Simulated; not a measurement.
# Strain and the band edges of TiO2 (Rutile)

Aim: how do the band edges of TiO2 (Rutile) move and split under small strains? The cell was relaxed beforehand at this level; its volume lies 0.6 % under that of the starting entry.

Calculated with an electronic-structure code; DFT PBEsol, scalar-relativistic, plane waves, PAW; PAW set soft_1.

The experiments to compare with:

For TiO2, rutile (bulk substrate material, quoted from earlier work), “Strain-stabilized superconductivity” (2020, arxiv:2005.06543) quotes earlier work: lattice constant a 4.594 Å [literature value for the substrate]; lattice constant c 2.959 Å [literature value for the substrate].

“Polaron-induced phonon localization and stiffening in rutile TiO2” (2016, arxiv:1612.05679) quotes from earlier work for TiO2, rutile (bulk crystal): band gap (experimental band gap, quoted) 3.03 eV [literature value quoted in passing in the theory discussion; measurement method and …].

## Step 1: Set-up

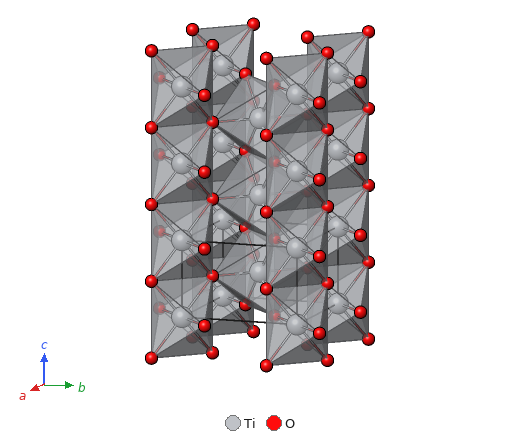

The starting structure, seen slightly off an axis (titanium light grey, oxygen red). 1×1×3 cells are drawn. Some periodic images of atoms are drawn too.

## Step 2: Tight relaxation

The runs that follow take small differences, which need a base closer to rest than an ordinary relaxation gives.

Input file input.yaml:

```yaml
crystal:
  lattice:
    - [4.5912977014, 0.0, 0.0]
    - [0.0, 4.5912977014, 0.0]
    - [0.0, 0.0, 2.9392382462]
  atoms:
    - { symbol: Ti, position: [0.0, 0.0, 0.0] }
    - { symbol: Ti, position: [0.5, 0.5, 0.5] }
    - { symbol: O, position: [0.3044008497, 0.3044008497, 0.0] }
    - { symbol: O, position: [0.1955991503, 0.8044008497, 0.5] }
    - { symbol: O, position: [0.6955991503, 0.6955991503, 0.0] }
    - { symbol: O, position: [0.8044008497, 0.1955991503, 0.5] }
kpoints:
  mp_grid: { grid: [6, 6, 8] }
hamiltonian:
  xc: pbesol
  pseudopotentials: { kind: paw, paw: { folder: soft_1 }, xc_functional: pbe }
scf:
  occupations: { method: fixed }
output:
  forces: true
  stress: true
  eigenvalues: true
basis:
  ecutwfc: 600.0
relax:
  adjacent_minimum: "off"
  f_tol: 0.001
  max_steps: 60
  cell: { stress_tol: 0.01 }
```

On the command line:

```sh
$ dft run input.yaml --threads 4 --pin off --max-ram 16384MiB --backend cpu --events-out ev --progress --plain --runs-dir out
```

Numbers of over 12 decimals in the logs are rounded to 6 here.

The log of the run:

```text
Engine: dft, aarch64-unknown-linux-gnu
Pseudopotentials: kind: paw
Pseudopotential: Ti, paw, valence charge 12, recommended cutoff 420 eV (normal), soft_1/Ti.paw
Pseudopotential: O, paw, valence charge 6, recommended cutoff 420 eV (normal), soft_1/O.paw
Functional definition: PBEsol
  exchange = pbesol_x
  correlation = pbesol_c
Crystal: 6 atoms, lattice volume = 61.959 Å³
[...]
cell:  # Å, volume = 61.9620 Å³
    - [4.591558, 0.0, 0.0]
    - [0.0, 4.591558, 0.0]
    - [0.0, 0.0, 2.939040]
  atoms:
    - { symbol: Ti, position: [0, 0, 0.0] }
    - { symbol: Ti, position: [0.5, 0.5, 0.5] }
    - { symbol: O, position: [0.304424, 0.304424, 0.0] }
    - { symbol: O, position: [0.195576, 0.804424, 0.5] }
    - { symbol: O, position: [0.695576, 0.695576, 0.0] }
    - { symbol: O, position: [0.804424, 0.195576, 0.5] }
[key lines of the parts left out:]
SCF converged after 5 iterations
Free energy (F): -7199.644577 eV
Fermi energy:    9.034321 eV
P = ⅓ Tr σ = 0.0053 GPa (0.053 kbar)
```

The job ended after 8.8 s (4 threads of Arm Neoverse V1, shared host; peak memory 0.48 GiB).

Little changed from the start: no atom moved by 0.005 Å and no cell edge by 0.1 %.

This step gave:

- free energy: -7199.6446 eV
- pressure: 0.005350 GPa
- energy per atom: -1199.9408 eV
- volume per atom: 10.33 Å³/atom
- VBM k: 0, 0, 0
- CBM k: 0, 0, 0
- gap on the ground-state mesh: 1.872 eV
- direct gap on the ground-state mesh: 1.872 eV

## Step 3: Effective masses

The curvature is taken from levels at small steps around each extremum, in 13 directions and at two step lengths.

Input file input.yaml:

```yaml
crystal:
  lattice:
    - [4.591557563, 0.0, 0.0]
    - [0.0, 4.591557563, 0.0]
    - [0.0, 0.0, 2.9390402407]
  atoms:
    - { symbol: Ti, position: [0.0, 0.0, 0.0] }
    - { symbol: Ti, position: [0.5, 0.5, 0.5] }
    - { symbol: O, position: [0.3044241433, 0.3044241433, 0.0] }
    - { symbol: O, position: [0.1955758567, 0.8044241433, 0.5] }
    - { symbol: O, position: [0.6955758567, 0.6955758567, 0.0] }
    - { symbol: O, position: [0.8044241433, 0.1955758567, 0.5] }
kpoints:
  mp_grid: { grid: [6, 6, 8] }
hamiltonian:
  xc: pbesol
  pseudopotentials: { kind: paw, paw: { folder: soft_1 }, xc_functional: pbe }
scf:
  occupations: { method: gaussian, width: 0.01 }
  n_extra_bands: 12
output:
  eigenvalues: true
  eigenstates:
    kpoints:
      - [0.0, 0.0, 0.0]
      - [0.005846153, 0.0, 0.0]
      - [0.0, 0.005846153, 0.0]
      - [0.0, 0.0, 0.003742102]
      - [0.004133854, 0.004133854, 0.0]
      - [0.004133854, -0.004133854, 0.0]
      - [0.004133854, 0.0, 0.002646066]
      - [0.004133854, 0.0, -0.002646066]
      [... 204 more points cut here ...]
basis:
  ecutwfc: 600.0
checkpoint:
  read: start.run
  write: ck
  compress: false
  write_wavefunctions: false
  write_every: 100000
```

The log of the run:

```text
Warning: checkpoint.read: basis.xc_grid differs: saved 2, current 1 (points along each axis for each point of the dense box; where the key is left out runs that use forces, runs that use the stress, dielectric runs by a finite field, finite-displacement phonons, runs of phonons.displacement_patterns under a GGA or a meta-GGA, phonons by method: dfpt, dielectric runs by the response, runs on support functions, runs on [...]
[...]
--- Band table (eV; the first three rows and the last of 50) ---
  k-point 0: bands = [... 20 lower, 8.3647, 8.5922, 8.5922, 9.0343, 10.9066, 11.1852, 11.4818, 11.5783, ... 8 higher]
  k-point 1: bands = [... 20 lower, 7.7155, 8.2754, 8.2754, 8.9584, 11.2934, 11.3445, 11.3751, 11.7778, ... 8 higher]
  k-point 2: bands = [... 20 lower, 7.2401, 7.5302, 7.5302, 8.5689, 11.2854, 11.6138, 11.9176, 12.2152, ... 8 higher]
  k-point 49: bands = [... 20 lower, 7.7315, 7.7315, 8.3624, 8.3624, 11.6595, 11.6595, 12.2747, 12.2747, ... 8 higher]
[key lines of the parts left out:]
SCF converged after 2 iterations
Free energy (F): -7199.644588 eV
Fermi energy:    9.970476 eV
```

Wall time 7.7 s (4 threads); peak memory 0.61 GiB; 30 s of CPU time.

This step gave:

| Quantity | Value |
| --- | --- |
| gap | 1.872 eV |
| least direct gap at the extrema | 1.872 eV |

Principal masses from central differences at 0.008 and 0.03 1/Å; none where several bands meet, where no mass tensor could be fitted or where the gap at the point is too small for a parabola. Band extrema:

| band | point | k1 | k2 | k3 | valleys in the zone | degeneracy | E - E_VBM (eV) | direct gap there (eV) | m1 (m_e) | m2 (m_e) | m3 (m_e) | DOS mass of one valley (m_e) | conductivity mass (m_e) | non-parabolicity (1/eV) |
| --- | --- | --- | --- | --- | --- | --- | --- | --- | --- | --- | --- | --- | --- | --- |
| conduction | Γ | 0 | 0 | 0 | 1 | 1 | 1.872 | 1.872 | 0.537 | 1.12 | 1.12 | 0.878 | 0.824 | - |
| conduction | M | -0.5 | -0.5 | 0 | 1 | 2 | 1.907 | 2.978 | - | - | - | - | - | - |
| conduction | R | 0 | -0.5 | -0.5 | 2 | 2 | 1.912 | 2.958 | - | - | - | - | - | - |
| valence | Γ | 0 | 0 | 0 | 1 | 1 | 0 | 1.872 | 2.74 | 2.74 | 4.52 | 3.24 | 3.16 | - |

The refined gap is 1.872 eV, within a few meV of the value on the ground-state mesh.

## Step 4: Strained cell: uniform, +0.5 %

Uniform scaling of the cell gives the volume potentials and the stiffness against it.

The cell differs from the one that the last finished run ended in (a 4.592 → 4.615 Å, b 4.592 → 4.615 Å, c 2.939 → 2.954 Å).

Input file input.yaml:

```yaml
crystal:
  lattice:
    - [4.6145153508, 0.0, 0.0]
    - [0.0, 4.6145153508, 0.0]
    - [0.0, 0.0, 2.9537354419]
  atoms:
    - { symbol: Ti, position: [0.0, 0.0, 0.0] }
    - { symbol: Ti, position: [0.5, 0.5, 0.5] }
    - { symbol: O, position: [0.3044241433, 0.3044241433, 0.0] }
    - { symbol: O, position: [0.1955758567, 0.8044241433, 0.5] }
    - { symbol: O, position: [0.6955758567, 0.6955758567, 0.0] }
    - { symbol: O, position: [0.8044241433, 0.1955758567, 0.5] }
kpoints:
  mp_grid: { grid: [4, 4, 6] }
hamiltonian:
  xc: pbesol
  pseudopotentials: { kind: paw, paw: { folder: soft_1 }, xc_functional: pbe }
scf:
  occupations: { method: gaussian, width: 0.01 }
  n_extra_bands: 9
output:
  forces: true
  stress: true
  eigenvalues: true
  eigenstates:
    kpoints:
      - [0.0, 0.0, 0.0]
      - [0.5, 0.5, 0.0]
      - [0.0, 0.5, 0.5]
      - [0.5, 0.0, 0.5]
      - [0.0, 0.0, 0.0]
  write_potential: true
  volumetric_format: npy
basis:
  ecutwfc: 600.0
relax:
  adjacent_minimum: "off"
  f_tol: 0.002
  max_steps: 30
```

The log of the run:

```text
[...]
--- Relaxed structure (4 steps of the walk, 4 accepted, 0 SCFs on fresh bases) ---
  F+E_penalty+E_count = -7199.63362086 eV   max|allowed force component| = 3.045e-4 eV/Å
  atoms:
    - { symbol: Ti, position: [0.0, 0, 0.0] }
    - { symbol: Ti, position: [0.5, 0.5, 0.5] }
    - { symbol: O, position: [0.305017, 0.305017, 0.0] }
    - { symbol: O, position: [0.194983, 0.805017, 0.5] }
    - { symbol: O, position: [0.694983, 0.694983, 0.0] }
    - { symbol: O, position: [0.805017, 0.194983, 0.5] }
[key lines of the parts left out:]
SCF converged after 3 iterations
Free energy (F): -7199.633621 eV
Fermi energy:    9.734354 eV
P = ⅓ Tr σ = -3.3564 GPa (-33.564 kbar)
```

Run time: 4.8 s. Hardware: 4 threads; peak memory 0.44 GiB; 18 s of CPU time.

Hardly anything moved in the relaxation; the energy changed by under 0.2 meV an atom.

A gap read on the k-mesh alone can miss the band edges.

From the run's Fermi level; bands 1 to 24 are filled. Levels at the listed points:

| k1 | k2 | k3 | band 22 (eV) | band 23 (eV) | band 24 (eV) | band 25 (eV) | band 26 (eV) | band 27 (eV) |
| --- | --- | --- | --- | --- | --- | --- | --- | --- |
| 0 | 0 | 0 | -1.357 | -1.357 | -0.9295 | 0.9295 | 1.213 | 1.495 |
| 0.5 | 0.5 | 0 | -2.192 | -1.976 | -1.976 | 0.966 | 0.966 | 1.598 |
| 0 | 0.5 | 0.5 | -2.976 | -1.946 | -1.946 | 0.9625 | 0.9625 | 2.291 |
| 0.5 | 0 | 0.5 | -2.976 | -1.946 | -1.946 | 0.9625 | 0.9625 | 2.291 |
| 0 | 0 | 0 | -1.357 | -1.357 | -0.9295 | 0.9295 | 1.213 | 1.495 |

The pressure is -3.36 GPa.

## Step 5: Strained cell: uniform, -0.5 %

The opposite sign, so that central differences cancel the even orders.

The cell differs from the one that the last finished run ended in (a 4.615 → 4.569 Å, b 4.615 → 4.569 Å, c 2.954 → 2.924 Å).

Changes to input.yaml since step 4:

```diff
@@ -2,5 +2,5 @@
   lattice:
-    - [4.6145153508, 0.0, 0.0]
-    - [0.0, 4.6145153508, 0.0]
-    - [0.0, 0.0, 2.9537354419]
+    - [4.5685997752, 0.0, 0.0]
+    - [0.0, 4.5685997752, 0.0]
+    - [0.0, 0.0, 2.9243450395]
   atoms:
```

The log of the run:

```text
[...]
Crystal: 6 atoms, lattice volume = 61.037 Å³
Basis set: ecut = 600 eV, 2023 PW (Γ), exchange–correlation on 80×80×48 points (8 copies of the dense FFT grid, shifted against one another)
Bands: 33, of which v1, the nominal top of the filled ones, is band 24 counted from 1 (23 counted from 0)
Symmetry: 16 space group operations
[...]
--- Relaxed structure (4 steps of the walk, 4 accepted, 0 SCFs on fresh bases) ---
  F+E_penalty+E_count = -7199.63313218 eV   max|allowed force component| = 5.663e-5 eV/Å
  atoms:
    - { symbol: Ti, position: [0, 0, 0] }
    - { symbol: Ti, position: [0.5, 0.5, 0.500000] }
    - { symbol: O, position: [0.303869, 0.303869, 0] }
    - { symbol: O, position: [0.196131, 0.803869, 0.500000] }
    - { symbol: O, position: [0.696131, 0.696131, 0] }
    - { symbol: O, position: [0.803869, 0.196131, 0.500000] }
[key lines of the parts left out:]
SCF converged after 4 iterations
Free energy (F): -7199.633132 eV
Fermi energy:    10.210494 eV
P = ⅓ Tr σ = 3.6391 GPa (36.391 kbar)
```

Wall time 4.8 s (4 threads); peak memory 0.44 GiB.

Hardly anything moved in the relaxation; the energy changed by under 0.2 meV an atom.

From the run's Fermi level; bands 1 to 24 are filled. Levels at the listed points:

| k1 | k2 | k3 | band 22 (eV) | band 23 (eV) | band 24 (eV) | band 25 (eV) | band 26 (eV) | band 27 (eV) |
| --- | --- | --- | --- | --- | --- | --- | --- | --- |
| 0 | 0 | 0 | -1.398 | -1.398 | -0.9425 | 0.9425 | 1.218 | 1.528 |
| 0.5 | 0.5 | 0 | -2.232 | -2.036 | -2.036 | 0.9763 | 0.9763 | 1.662 |
| 0 | 0.5 | 0.5 | -3.054 | -2.018 | -2.018 | 0.9881 | 0.9881 | 2.408 |
| 0.5 | 0 | 0.5 | -3.054 | -2.018 | -2.018 | 0.9881 | 0.9881 | 2.408 |
| 0 | 0 | 0 | -1.398 | -1.398 | -0.9425 | 0.9425 | 1.218 | 1.528 |

The pressure is 3.64 GPa.

## Step 6: Strained cell: along x, +0.5 %

A stretch along x gives the potentials and stresses for that axis.

The cell differs from the one that the last finished run ended in (a 4.569 → 4.615 Å, b 4.569 → 4.592 Å, c 2.924 → 2.939 Å).

Changes to input.yaml since step 5:

```diff
@@ -2,5 +2,5 @@
   lattice:
-    - [4.5685997752, 0.0, 0.0]
-    - [0.0, 4.5685997752, 0.0]
-    - [0.0, 0.0, 2.9243450395]
+    - [4.6145153508, 0.0, 0.0]
+    - [0.0, 4.591557563, 0.0]
+    - [0.0, 0.0, 2.9390402407]
   atoms:
```

The log of the run:

```text
[...]
Crystal: 6 atoms, lattice volume = 62.272 Å³
Basis set: ecut = 600 eV, 2071 PW (Γ), exchange–correlation on 80×80×48 points (8 copies of the dense FFT grid, shifted against one another)
Bands: 33, of which v1, the nominal top of the filled ones, is band 24 counted from 1 (23 counted from 0)
Symmetry: 8 space group operations
[...]
--- Relaxed structure (4 steps of the walk, 4 accepted, 0 SCFs on fresh bases) ---
  F+E_penalty+E_count = -7199.64217137 eV   max|allowed force component| = 1.323e-4 eV/Å
  atoms:
    - { symbol: Ti, position: [0, 0, 0.0] }
    - { symbol: Ti, position: [0.5, 0.5, 0.5] }
    - { symbol: O, position: [0.305654, 0.303551, 0.0] }
    - { symbol: O, position: [0.194346, 0.803551, 0.5] }
    - { symbol: O, position: [0.694346, 0.696449, 0.0] }
    - { symbol: O, position: [0.805654, 0.196449, 0.5] }
[key lines of the parts left out:]
SCF converged after 2 iterations
Free energy (F): -7199.642171 eV
Fermi energy:    9.884258 eV
P = ⅓ Tr σ = -1.0374 GPa (-10.374 kbar)
```

The job ended after 6.6 s (4 threads; peak memory 0.46 GiB; 25 s of CPU time).

Relaxation path:

| step | energy less that of the first step (eV) | largest force component (eV/Å) |
| --- | --- | --- |
| 1 | 0.0000 | 0.0230 |
| 2 | -0.0001 | 0.0144 |
| 3 | -0.0002 | 0.0001 |
| 4 | -0.0002 | 0.0001 |

The run keeps the 8 symmetry operations that it works with, so distortions that break them were not tested.

The relaxed structure:

```xyz
6
Lattice="4.6145 0.0000 0.0000 0.0000 4.5916 0.0000 0.0000 0.0000 2.9390" Properties=species:S:1:pos:R:3 pbc="T T T"
Ti    0.0000    0.0000    0.0000
Ti    2.3073    2.2958    1.4695
O     1.4104    1.3938    0.0000
O     0.8968    3.6895    1.4695
O     3.2041    3.1978    0.0000
O     3.7177    0.9020    1.4695
```

From the run's Fermi level; bands 1 to 24 are filled. Levels at the listed points:

| k1 | k2 | k3 | band 22 (eV) | band 23 (eV) | band 24 (eV) | band 25 (eV) | band 26 (eV) | band 27 (eV) |
| --- | --- | --- | --- | --- | --- | --- | --- | --- |
| 0 | 0 | 0 | -1.379 | -1.362 | -0.9361 | 0.9361 | 1.212 | 1.519 |
| 0.5 | 0.5 | 0 | -2.191 | -1.997 | -1.997 | 0.9694 | 0.9694 | 1.631 |
| 0 | 0.5 | 0.5 | -3.003 | -1.949 | -1.949 | 0.9818 | 0.9818 | 2.353 |
| 0.5 | 0 | 0.5 | -2.998 | -1.986 | -1.986 | 0.969 | 0.969 | 2.353 |
| 0 | 0 | 0 | -1.379 | -1.362 | -0.9361 | 0.9361 | 1.212 | 1.519 |

From the first step to the last the energy fell by 0.000 eV, and the largest move was 0.007 Å (O6 and 3 other atoms alike).

## Step 7: Strained cell: along x, -0.5 %

The same strain reversed: the difference of the two runs gives the linear term.

The cell differs from the one that the last finished run ended in (a 4.615 → 4.569 Å).

Changes to input.yaml since step 6:

```diff
@@ -2,3 +2,3 @@
   lattice:
-    - [4.6145153508, 0.0, 0.0]
+    - [4.5685997752, 0.0, 0.0]
     - [0.0, 4.591557563, 0.0]
```

The log of the run:

```text
[...]
Crystal: 6 atoms, lattice volume = 61.652 Å³
Basis set: ecut = 600 eV, 2035 PW (Γ), exchange–correlation on 80×80×48 points (8 copies of the dense FFT grid, shifted against one another)
Bands: 33, of which v1, the nominal top of the filled ones, is band 24 counted from 1 (23 counted from 0)
Symmetry: 8 space group operations
[...]
--- Relaxed structure (3 steps of the walk, 3 accepted, 0 SCFs on fresh bases) ---
  F+E_penalty+E_count = -7199.64218002 eV   max|allowed force component| = 2.067e-4 eV/Å
  atoms:
    - { symbol: Ti, position: [0, 0, 0.0] }
    - { symbol: Ti, position: [0.5, 0.500000, 0.5] }
    - { symbol: O, position: [0.303038, 0.305457, 0.0] }
    - { symbol: O, position: [0.196962, 0.805457, 0.5] }
    - { symbol: O, position: [0.696962, 0.694543, 0.0] }
    - { symbol: O, position: [0.803038, 0.194543, 0.5] }
[key lines of the parts left out:]
SCF converged after 6 iterations
Free energy (F): -7199.642180 eV
Fermi energy:    10.056593 eV
P = ⅓ Tr σ = 1.0821 GPa (10.821 kbar)
```

The job ended after 5.9 s (4 threads; peak memory 0.46 GiB).

Relaxation path:

| step | energy less that of the first step (eV) | largest force component (eV/Å) |
| --- | --- | --- |
| 1 | 0.0000 | 0.0223 |
| 2 | -0.0001 | 0.0142 |
| 3 | -0.0002 | 0.0002 |

The run keeps the 8 symmetry operations that it works with, so distortions that break them were not tested.

Final coordinates:

```xyz
6
Lattice="4.5686 0.0000 0.0000 0.0000 4.5916 0.0000 0.0000 0.0000 2.9390" Properties=species:S:1:pos:R:3 pbc="T T T"
Ti    0.0000    0.0000    0.0000
Ti    2.2843    2.2958    1.4695
O     1.3845    1.4025    0.0000
O     0.8998    3.6983    1.4695
O     3.1841    3.1890    0.0000
O     3.6688    0.8933    1.4695
```

From the run's Fermi level; bands 1 to 24 are filled. Levels at the listed points:

| k1 | k2 | k3 | band 22 (eV) | band 23 (eV) | band 24 (eV) | band 25 (eV) | band 26 (eV) | band 27 (eV) |
| --- | --- | --- | --- | --- | --- | --- | --- | --- |
| 0 | 0 | 0 | -1.392 | -1.375 | -0.9369 | 0.9369 | 1.218 | 1.504 |
| 0.5 | 0.5 | 0 | -2.233 | -2.015 | -2.015 | 0.9729 | 0.9729 | 1.629 |
| 0 | 0.5 | 0.5 | -3.024 | -2.015 | -2.015 | 0.9685 | 0.9685 | 2.345 |
| 0.5 | 0 | 0.5 | -3.032 | -1.977 | -1.977 | 0.9829 | 0.9829 | 2.345 |
| 0 | 0 | 0 | -1.392 | -1.375 | -0.9369 | 0.9369 | 1.218 | 1.504 |

From the first step to the last the energy fell by 0.000 eV, and the largest move was 0.008 Å (O4 and 3 other atoms alike).

## Step 8: Strained cell: along z, +0.5 %

A stretch along z gives the potentials and stresses for that axis.

The cell differs from the one that the last finished run ended in (a 4.569 → 4.592 Å, c 2.939 → 2.954 Å).

Changes to input.yaml since step 7:

```diff
@@ -2,5 +2,5 @@
   lattice:
-    - [4.5685997752, 0.0, 0.0]
+    - [4.591557563, 0.0, 0.0]
     - [0.0, 4.591557563, 0.0]
-    - [0.0, 0.0, 2.9390402407]
+    - [0.0, 0.0, 2.9537354419]
   atoms:
```

The log of the run:

```text
[...]
Crystal: 6 atoms, lattice volume = 62.272 Å³
Basis set: ecut = 600 eV, 2063 PW (Γ), exchange–correlation on 80×80×48 points (8 copies of the dense FFT grid, shifted against one another)
Bands: 33, of which v1, the nominal top of the filled ones, is band 24 counted from 1 (23 counted from 0)
Symmetry: 16 space group operations
[...]
--- Relaxed structure (3 steps of the walk, 3 accepted, 0 SCFs on fresh bases) ---
  F+E_penalty+E_count = -7199.64119460 eV   max|allowed force component| = 5.050e-5 eV/Å
  atoms:
    - { symbol: Ti, position: [0, 0, 0.0] }
    - { symbol: Ti, position: [0.5, 0.5, 0.5] }
    - { symbol: O, position: [0.304637, 0.304637, 0.0] }
    - { symbol: O, position: [0.195363, 0.804637, 0.5] }
    - { symbol: O, position: [0.695363, 0.695363, 0.0] }
    - { symbol: O, position: [0.804637, 0.195363, 0.5] }
[key lines of the parts left out:]
SCF converged after 5 iterations
Free energy (F): -7199.641195 eV
Fermi energy:    9.904701 eV
P = ⅓ Tr σ = -1.3467 GPa (-13.467 kbar)
```

Wall time 3.9 s (4 threads); peak memory 0.44 GiB.

From the run's Fermi level; bands 1 to 24 are filled. Levels at the listed points:

| k1 | k2 | k3 | band 22 (eV) | band 23 (eV) | band 24 (eV) | band 25 (eV) | band 26 (eV) | band 27 (eV) |
| --- | --- | --- | --- | --- | --- | --- | --- | --- |
| 0 | 0 | 0 | -1.371 | -1.371 | -0.9296 | 0.9296 | 1.217 | 1.48 |
| 0.5 | 0.5 | 0 | -2.233 | -1.994 | -1.994 | 0.9687 | 0.9687 | 1.596 |
| 0 | 0.5 | 0.5 | -3.002 | -1.974 | -1.974 | 0.9627 | 0.9627 | 2.283 |
| 0.5 | 0 | 0.5 | -3.002 | -1.974 | -1.974 | 0.9627 | 0.9627 | 2.283 |
| 0 | 0 | 0 | -1.371 | -1.371 | -0.9296 | 0.9296 | 1.217 | 1.48 |

[end of part 1 of 2]

[Launcher and loader lines and one remark on files are left out of these logs.]

[Logs are printed without paths, hosts, clocks, repeated set-up lines and the standing remarks that a program may print on its own settings, such as how far it seeks lower states.]

[Hosts, paths, dates, database ids (printed as entryN), source tags and the programs' standing remarks are cut or masked in the printed files.]
